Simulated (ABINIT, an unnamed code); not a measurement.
# BaZnBO3F (P-6): G0W0 on several meshes in ABINIT

Aim: the GW shift of BaZnBO3F (P-6) against the k mesh.

Program: ABINIT 10.8.3. Level of theory: LDA and many-body steps on it, plane waves. Results are calculated unless marked as measured.

### 1. Set-up

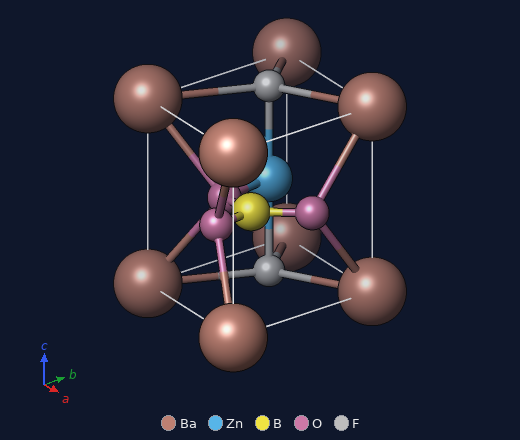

The starting structure, seen slightly off an axis (barium pink, zinc blue, boron yellow, oxygen pink, fluorine light grey). Some periodic images of atoms are drawn too.

Structure file:

```cif
data_structure
_symmetry_space_group_name_H-M 'P 1'
_symmetry_Int_Tables_number 1
_cell_length_a 5.0658
_cell_length_b 5.0658
_cell_length_c 4.2800
_cell_angle_alpha 90.000
_cell_angle_beta 90.000
_cell_angle_gamma 120.000
_cell_volume 95.12
loop_
_atom_site_label
_atom_site_type_symbol
_atom_site_fract_x
_atom_site_fract_y
_atom_site_fract_z
_atom_site_occupancy
Ba1 Ba 0.00000 0.00000 0.00000 1
Zn2 Zn 0.33333 0.66667 0.50000 1
B3 B 0.66667 0.33333 0.50000 1
O4 O 0.38620 0.31300 0.50000 1
O5 O 0.92680 0.61380 0.50000 1
O6 O 0.68700 0.07320 0.50000 1
F7 F 0.33333 0.66667 0.00000 1
```

The cell and positions come from the Crystallography Open Database and are kept as given unless a step says otherwise. Spin-orbit coupling is left out unless a step names it.

### 2. Empty states on the mesh, 3×3×2 mesh, 201 bands

This step: ABINIT 10.8.3; DFT, LDA, plane waves, norm-conserving pseudopotentials.

The sums over transitions need many empty states on a uniform mesh; this step solves for them.

The input, run.abi:

```
acell 3*1.0 Angstrom
rprim 
  5.065789999979 0.000000000005 0.000000000000
  -2.532894999994 4.387102830216 0.000000000000
  0.000000000000 0.000000000000 4.279990000000
ntypat 5
znucl 56 30 5 8 9
natom 7
typat 1 2 3 4 4 4 5
xred 
  0.000000000000 0.000000000000 0.000000000000
  0.333333333333 0.666666666667 0.500000000000
  0.666666666667 0.333333333333 0.500000000000
  0.386200000000 0.313000000000 0.500000000000
  0.926800000000 0.613800000000 0.500000000000
  0.687000000000 0.073200000000 0.500000000000
  0.333333333333 0.666666666667 0.000000000000
pp_dirpath "pseudos"
pseudos "Ba.upf, Zn.upf, B.upf, O.upf, F.upf"
ecut 36
ngkpt 3 3 2
nshiftk 1
shiftk 0 0 0
kptopt 1
chksymbreak 0
iscf -2
irdden 1
istwfk *1
nband 201
nbdbuf 18
tolwfr 1e-09
nstep 60
prtvol 0
indata_prefix "in"
outdata_prefix "out"
tmpdata_prefix "tmp"
```

Command:

```sh
$ OMP_NUM_THREADS=1 mpirun -n 4 abinit run.abi > log
```

Numbers of over 12 decimals in the logs are rounded to 6 here.

Output:

```text
.Version 10.8.3 of ABINIT. v10.8.2 released Aug 2026.

 Symmetries : space group P-6 (#174); Bravais hP (primitive hexag.)
[... echo of the input left out ...]
== DATASET  1 ==================================================================
-   mpi_nproc: 4, omp_nthreads: 1 (-1 if OMP is not activated)

--- !DatasetInfo
iteration_state: {dtset: 1, }
dimensions: {natom: 7, nkpt: 6, mband: 201, nsppol: 1, nspinor: 1, nspden: 1, mpw: 6682, }
cutoff_energies: {ecut:  36.0, pawecutdg:  -1.0, }
[...]
2.87075    2.88273    2.88273    2.89557    2.89557    2.91056    2.92021    2.92021
   2.92681    2.92681    2.98329    2.98331    2.99979    3.02264    3.02441    3.03170
   3.04218
 prteigrs : prtvol=0 or 1, do not print more k-points.

== END DATASET(S) ==============================================================
================================================================================

 -outvars: echo values of variables after computation  --------
            nband         201
             nkpt           6
          spgroup         174
 [... the other variables as echoed above ...]

 Calculation completed.
```

Elapsed: 2.1 min, on 4 MPI ranks of Arm Neoverse V1, shared host; peak memory 0.46 GiB.

Numbers from this step:

```
gap                                                           : 3.590 eV
k of the valence top                                          : 0.3333, 0.3333, 0
k of the conduction bottom                                    : 0, 0, 0
least direct gap                                              : 4.188 eV
k points computed                                             : 6
lowest point of the top converged band, above the valence top : 72.0715 eV
```

On this mesh the gap is 3.590 eV.

The density comes from a self-consistent run that is not shown.

### 3. Screening, 3×3×2 mesh, 92 bands, screening to 114.3 eV

The RPA dielectric matrix is built and inverted for each q.

This step: RPA screening on LDA, plane waves, norm-conserving pseudopotentials.

Edit run.abi of step 2 so:

```diff
@@ -25,10 +25,11 @@
 chksymbreak 0
-iscf -2
-irdden 1
 istwfk *1
-nband 201
-nbdbuf 18
-tolwfr 1e-09
-nstep 60
-prtvol 0
+occopt 1
+irdwfk 1
+optdriver 3
+nband 92
+ecuteps 4.2
+inclvkb 2
+awtr 1
+symchi 1
 indata_prefix "in"
```

Output:

```text
.Version 10.8.3 of ABINIT. v10.8.2 released Aug 2026.

 Symmetries : space group P-6 (#174); Bravais hP (primitive hexag.)
[... echo of the input left out ...]
== DATASET  1 ==================================================================
-   mpi_nproc: 4, omp_nthreads: 1 (-1 if OMP is not activated)

--- !DatasetInfo
iteration_state: {dtset: 1, }
dimensions: {natom: 7, nkpt: 6, mband: 92, nsppol: 1, nspinor: 1, nspden: 1, mpw: 6682, }
cutoff_energies: {ecut:  36.0, pawecutdg:  -1.0, }
electrons: {nelect:   5.80000000E+01, charge:   0.00000000E+00, occopt:   1.00000000E+00, tsmear:   1.00000000E-02, }

 SCREENING: Calculation of the susceptibility and dielectric matrices

 Based on a program developped by R.W. Godby, V. Olevano, G. Onida, and L. Reining.
 Incorporated in ABINIT by V. Olevano, G.-M. Rignanese, and M. Torrent.
.Using double precision arithmetic ; gwpc =  8

[... cell and pseudopotentials left out ...]
--------------------------------------------------------------------------------

 ==== K-mesh for the wavefunctions ====
 Number of points in the irreducible wedge :     6
[... list of points left out ...]
 Together with  6 symmetry operations and time-reversal symmetry
 yields    18 points in the full Brillouin Zone.

 ==== Q-mesh for the screening function ====
 Number of points in the irreducible wedge :     6
[... list of points left out ...]
 Together with  6 symmetry operations and time-reversal symmetry
 yields    18 points in the full Brillouin Zone.

 setmesh: FFT mesh size selected  =    30x   30x   30
          total number of points  =        27000

 vcoul_init : cutoff-mode = AUXILIARY_FUNCTION
 q-points for optical limit:   1
     1)      0.000010    0.000020    0.000030

- screening: taking advantage of time-reversal symmetry
- Maximum band index for partially occupied states nbvw = 29
- Remaining bands to be divided among processors   nbcw = 63
- Number of bands treated by each node ~15

 Number of electrons calculated from density =   58.0000; Expected =   58.0000
 average of density, n =  0.090357
 r_s =    1.3824
 omega_plasma =   28.9960 [eV]

 calculating chi0 at frequencies [eV] :
  1    0.000000E+00    0.000000E+00
  2    0.000000E+00    2.899596E+01

--------------------------------------------------------------------------------
  q-point number  1        q = ( 0.000000, 0.000000, 0.000000) [r.l.u.]
--------------------------------------------------------------------------------
[... chi0 elements left out ...]
 For q-point:  0.000010 0.000020 0.000030
  dielectric constant =   2.9049
  dielectric constant without local fields =   3.1869

  Average fulfillment of the sum rule on Im[epsilon] for q-point    1 :     35.57  [%]
[... wings left out ...]
  q-point number  2        q = ( 0.333333, 0.000000, 0.000000) [r.l.u.]
--------------------------------------------------------------------------------
[... chi0 elements left out ...]
  Average fulfillment of the sum rule on Im[epsilon] for q-point    2 :     44.36  [%]

 [... 4 further q-points ...]
```

Elapsed: 37 s, on 4 MPI ranks; peak memory 1 GiB; 2.4 min of CPU time.

This step gave:

```
ε∞ with local fields, on this mesh, along the program's q direction : 2.905
the same without local fields                                       : 3.187
plasma frequency                                                    : 29.00 eV
plane waves in the screening matrix                                 : 277
```

Local fields lower ε∞ by 9 %. On a Γ-centred mesh this coarse the value itself is usually too large, while a short band sum pulls it down.

### 4. 3×3×2

The self-energy is evaluated for the states that the input lists, and the levels follow from it, in one-shot runs by the linearised quasiparticle equation.

This step: G0W0 on LDA, plane waves, norm-conserving pseudopotentials.

Edit run.abi of step 3 so:

```diff
@@ -28,8 +28,17 @@
 irdwfk 1
-optdriver 3
+optdriver 4
 nband 92
+gwcalctyp 0
+ecutsigx 36
+symsigma 1
+nkptgw 2
+kptgw 
+  0.3333333333 0.3333333333 0.0000000000
+  0.0000000000 0.0000000000 0.0000000000
+bdgw 
+  28 31
+  28 31
 ecuteps 4.2
-inclvkb 2
-awtr 1
-symchi 1
+irdscr 1
+ppmodel 1
 indata_prefix "in"
```

Output:

```text
.Version 10.8.3 of ABINIT. v10.8.2 released Aug 2026.

 Symmetries : space group P-6 (#174); Bravais hP (primitive hexag.)
[... echo of the input left out ...]
== DATASET  1 ==================================================================
-   mpi_nproc: 4, omp_nthreads: 1 (-1 if OMP is not activated)

--- !DatasetInfo
iteration_state: {dtset: 1, }
dimensions: {natom: 7, nkpt: 6, mband: 92, nsppol: 1, nspinor: 1, nspden: 1, mpw: 6682, }
cutoff_energies: {ecut:  36.0, pawecutdg:  -1.0, }
electrons: {nelect:   5.80000000E+01, charge:   0.00000000E+00, occopt:   1.00000000E+00, tsmear:   1.00000000E-02, }

 SIGMA: Calculation of the GW corrections

 Based on a program developped by R.W. Godby, V. Olevano, G. Onida, and L. Reining.
 Incorporated in ABINIT by V. Olevano, G.-M. Rignanese, and M. Torrent.
.Using double precision arithmetic ; gwpc =  8

[... cell and pseudopotentials left out ...]
--------------------------------------------------------------------------------

 ==== K-mesh for the wavefunctions ====
 Number of points in the irreducible wedge :     6
[... list of points left out ...]
 Together with  6 symmetry operations and time-reversal symmetry
 yields    18 points in the full Brillouin Zone.

 ==== Q-mesh for screening function ====
 Number of points in the irreducible wedge :     6
[... list of points left out ...]
 Together with  6 symmetry operations and time-reversal symmetry
 yields    18 points in the full Brillouin Zone.

 vcoul_init : cutoff-mode = AUXILIARY_FUNCTION
 q-points for optical limit:   1
     1)      0.000010    0.000020    0.000030
 setmesh: FFT mesh size selected  =    45x   45x   45
          total number of points  =        91125

 Number of electrons calculated from density =   58.0000; Expected =   58.0000
 average of density, n =  0.090357
 r_s =    1.3824
 omega_plasma =   28.9960 [eV]

 === KS Band Gaps ===
  >>>> For spin  1
   Minimum direct gap =   4.1880 [eV], located at k-point      :   0.0000  0.0000  0.0000
   Fundamental gap    =   3.5898 [eV], Top of valence bands at :   0.3333  0.3333  0.0000
                                       Bottom of conduction at :   0.0000  0.0000  0.0000
 SIGMA fundamental parameters:
 PLASMON POLE MODEL  1
 number of plane-waves for SigmaX                 6591
 number of plane-waves for SigmaC and W            277
 number of plane-waves for wavefunctions          6591
 number of bands                                    92
 number of independent spin polarizations            1
 number of spinorial components                      1
 number of k-points in IBZ                           6
 number of q-points in IBZ                           6
 number of symmetry operations                       6
 number of k-points in BZ                           18
 number of q-points in BZ                           18
 number of frequencies for dSigma/dE                 9
 frequency step for dSigma/dE [eV]                0.25
 number of omega for Sigma on real axis              0
 max omega for Sigma on real axis  [eV]           0.00
 zcut for avoiding poles [eV]                     0.10

 EPSILON^-1 parameters (SCR file):
 dimension of the eps^-1 matrix on file            277
 dimension of the eps^-1 matrix used               277
 number of plane-waves for wavefunctions          6591
 number of bands                                    92
 number of q-points in IBZ                           6
 number of frequencies                               2
 number of real frequencies                          1
 number of imag frequencies                          1

 matrix elements of self-energy operator (all in [eV])

 Perturbative Calculation

--- !SelfEnergy_ee
iteration_state: {dtset: 1, }
kpoint     : [   0.333,    0.333,    0.000, ]
spin       : 1
KS_gap     :    4.922
QP_gap     :    7.074
Delta_QP_KS:    2.152
data: !SigmaeeData |
     Band     E0 <VxcDFT>   SigX SigC(E0)      Z dSigC/dE  Sig(E)    E-E0       E
       28   2.445 -20.036 -25.537   4.570   0.800  -0.250 -20.781  -0.745   1.700
       29   3.150 -21.208 -26.908   4.813   0.800  -0.250 -21.917  -0.709   2.441
       30   8.072  -9.004  -4.268  -3.083   0.873  -0.146  -7.561   1.443   9.515
       31   9.334 -15.305  -9.763  -2.892   0.844  -0.184 -13.067   2.238  11.572

--- !SelfEnergy_ee
iteration_state: {dtset: 1, }
kpoint     : [   0.000,    0.000,    0.000, ]
spin       : 1
KS_gap     :    4.188
QP_gap     :    6.504
Delta_QP_KS:    2.316
data: !SigmaeeData |
     Band     E0 <VxcDFT>   SigX SigC(E0)      Z dSigC/dE  Sig(E)    E-E0       E
       28   2.552 -21.988 -27.907   4.864   0.803  -0.246 -22.835  -0.847   1.705
       29   2.552 -21.988 -27.907   4.864   0.803  -0.246 -22.835  -0.847   1.705
       30   6.740 -10.839  -6.266  -2.874   0.865  -0.156  -9.369   1.470   8.209
       31   9.153 -12.244  -6.864  -3.121   0.859  -0.165 -10.305   1.939  11.092

== END DATASET(S) ==============================================================
================================================================================

 -outvars: echo values of variables after computation  --------
           etotal      0.0000000000E+00
            nband          92
             nkpt           6
          spgroup         174
 [... the other variables as echoed above ...]

 Calculation completed.
```

Run time: 11 s. Hardware: 4 MPI ranks; peak memory 0.82 GiB.

Numbers from this step:

```yaml
g0w0_gap_on_the_points_computed: 5.768 eV
starting_gap_on_the_mesh: 3.590 eV
k_of_the_valence_top: 0.3333, 0.3333, 0
k_of_the_conduction_bottom: 0, 0, 0
z_at_the_valence_top: 0.8
z_at_the_conduction_bottom: 0.865
least_direct_g0w0_gap_on_the_computed_points: 6.504 eV
```

The gap on the mesh goes from 3.59 eV to 5.77 eV, a correction of +2.18 eV.

### 5. Empty states on the mesh, 3×3×4 mesh, 100 bands

This step: DFT, LDA, plane waves, norm-conserving pseudopotentials.

Edit run.abi of step 4 so:

```diff
@@ -20,3 +20,3 @@
 ecut 36
-ngkpt 3 3 2
+ngkpt 3 3 4
 nshiftk 1
@@ -25,20 +25,10 @@
 chksymbreak 0
+iscf -2
+irdden 1
 istwfk *1
-occopt 1
-irdwfk 1
-optdriver 4
-nband 92
-gwcalctyp 0
-ecutsigx 36
-symsigma 1
-nkptgw 2
-kptgw 
-  0.3333333333 0.3333333333 0.0000000000
-  0.0000000000 0.0000000000 0.0000000000
-bdgw 
-  28 31
-  28 31
-ecuteps 4.2
-irdscr 1
-ppmodel 1
+nband 100
+nbdbuf 8
+tolwfr 1e-09
+nstep 60
+prtvol 0
 indata_prefix "in"
```

Output:

```text
.Version 10.8.3 of ABINIT. v10.8.2 released Aug 2026.

 Symmetries : space group P-6 (#174); Bravais hP (primitive hexag.)
[... echo of the input left out ...]
== DATASET  1 ==================================================================
-   mpi_nproc: 4, omp_nthreads: 1 (-1 if OMP is not activated)

--- !DatasetInfo
iteration_state: {dtset: 1, }
dimensions: {natom: 7, nkpt: 9, mband: 100, nsppol: 1, nspinor: 1, nspden: 1, mpw: 6682, }
cutoff_energies: {ecut:  36.0, pawecutdg:  -1.0, }
[...]
1.36800    1.36800    1.37771    1.37997    1.37997    1.44676    1.44676    1.47238
   1.51300    1.57163    1.57857    1.57857    1.59226    1.63029    1.63029    1.65436
   1.66444    1.66445    1.67257    1.67258
 prteigrs : prtvol=0 or 1, do not print more k-points.

== END DATASET(S) ==============================================================
================================================================================

 -outvars: echo values of variables after computation  --------
            nband         100
             nkpt           9
          spgroup         174
 [... the other variables as echoed above ...]

 Calculation completed.
```

It took 70 s on 4 MPI ranks; peak memory 0.39 GiB.

This step gave:

```
gap                                                           : 3.590 eV
k of the valence top                                          : 0.3333, 0.3333, 0
k of the conduction bottom                                    : 0, 0, 0
least direct gap                                              : 4.188 eV
k points computed                                             : 9
lowest point of the top converged band, above the valence top : 38.59 eV
```

On this mesh the gap is 3.590 eV.

### 6. Screening, 3×3×4 mesh, 92 bands, screening to 114.3 eV

This step: RPA screening on LDA, plane waves, norm-conserving pseudopotentials.

Edit run.abi of step 5 so:

```diff
@@ -25,10 +25,11 @@
 chksymbreak 0
-iscf -2
-irdden 1
 istwfk *1
-nband 100
-nbdbuf 8
-tolwfr 1e-09
-nstep 60
-prtvol 0
+occopt 1
+irdwfk 1
+optdriver 3
+nband 92
+ecuteps 4.2
+inclvkb 2
+awtr 1
+symchi 1
 indata_prefix "in"
```

Output:

```text
.Version 10.8.3 of ABINIT. v10.8.2 released Aug 2026.

 Symmetries : space group P-6 (#174); Bravais hP (primitive hexag.)
[... echo of the input left out ...]
== DATASET  1 ==================================================================
-   mpi_nproc: 4, omp_nthreads: 1 (-1 if OMP is not activated)

--- !DatasetInfo
iteration_state: {dtset: 1, }
dimensions: {natom: 7, nkpt: 9, mband: 92, nsppol: 1, nspinor: 1, nspden: 1, mpw: 6682, }
cutoff_energies: {ecut:  36.0, pawecutdg:  -1.0, }
electrons: {nelect:   5.80000000E+01, charge:   0.00000000E+00, occopt:   1.00000000E+00, tsmear:   1.00000000E-02, }

 SCREENING: Calculation of the susceptibility and dielectric matrices

 Based on a program developped by R.W. Godby, V. Olevano, G. Onida, and L. Reining.
 Incorporated in ABINIT by V. Olevano, G.-M. Rignanese, and M. Torrent.
.Using double precision arithmetic ; gwpc =  8

[... cell and pseudopotentials left out ...]
--------------------------------------------------------------------------------

 ==== K-mesh for the wavefunctions ====
 Number of points in the irreducible wedge :     9
[... list of points left out ...]
 Together with  6 symmetry operations and time-reversal symmetry
 yields    36 points in the full Brillouin Zone.

 ==== Q-mesh for the screening function ====
 Number of points in the irreducible wedge :     9
[... list of points left out ...]
 Together with  6 symmetry operations and time-reversal symmetry
 yields    36 points in the full Brillouin Zone.

 setmesh: FFT mesh size selected  =    30x   30x   30
          total number of points  =        27000

 vcoul_init : cutoff-mode = AUXILIARY_FUNCTION
 q-points for optical limit:   1
     1)      0.000010    0.000020    0.000030

- screening: taking advantage of time-reversal symmetry
- Maximum band index for partially occupied states nbvw = 29
- Remaining bands to be divided among processors   nbcw = 63
- Number of bands treated by each node ~15

 Number of electrons calculated from density =   58.0000; Expected =   58.0000
 average of density, n =  0.090357
 r_s =    1.3824
 omega_plasma =   28.9960 [eV]

 calculating chi0 at frequencies [eV] :
  1    0.000000E+00    0.000000E+00
  2    0.000000E+00    2.899596E+01

--------------------------------------------------------------------------------
  q-point number  1        q = ( 0.000000, 0.000000, 0.000000) [r.l.u.]
--------------------------------------------------------------------------------
[... chi0 elements left out ...]
 For q-point:  0.000010 0.000020 0.000030
  dielectric constant =   2.9224
  dielectric constant without local fields =   3.2052

  Average fulfillment of the sum rule on Im[epsilon] for q-point    1 :     35.64  [%]
[... wings left out ...]
  q-point number  2        q = ( 0.333333, 0.000000, 0.000000) [r.l.u.]
--------------------------------------------------------------------------------
[... chi0 elements left out ...]
  Average fulfillment of the sum rule on Im[epsilon] for q-point    2 :     44.41  [%]

 [... 7 further q-points ...]
```

Elapsed: 75 s, on 4 MPI ranks; peak memory 1.2 GiB.

Numbers from this step:

```
ε∞ with local fields, on this mesh, along the program's q direction : 2.922
the same without local fields                                       : 3.205
plasma frequency                                                    : 29.00 eV
plane waves in the screening matrix                                 : 277
```

(Part 1 of 2 ends here.)

[Paths, hosts, dates, memory and timing lines, banners, echoed tables and standing remarks are left out of the program output.]

[Logs are printed without paths, hosts, clocks, repeated set-up lines and the standing remarks that a program may print on its own settings, such as how far it seeks lower states.]

[Runs of the session that timed out or met a known fault of the program may be left out.]

[Hosts, paths, dates, database ids (printed as entryN), source tags and the programs' standing remarks are cut or masked in the printed files.]

[G0W0 gaps are taken among the corrected bands and points alone; a level outside them can change the order at an edge.]

[Where the unnamed code stands beside ABINIT at settings called matched, ABINIT's density can come from a denser mesh and the files from another edition; pairs whose starting gaps differed by over 0.03 eV were left out, so agreement reads better than it is.]
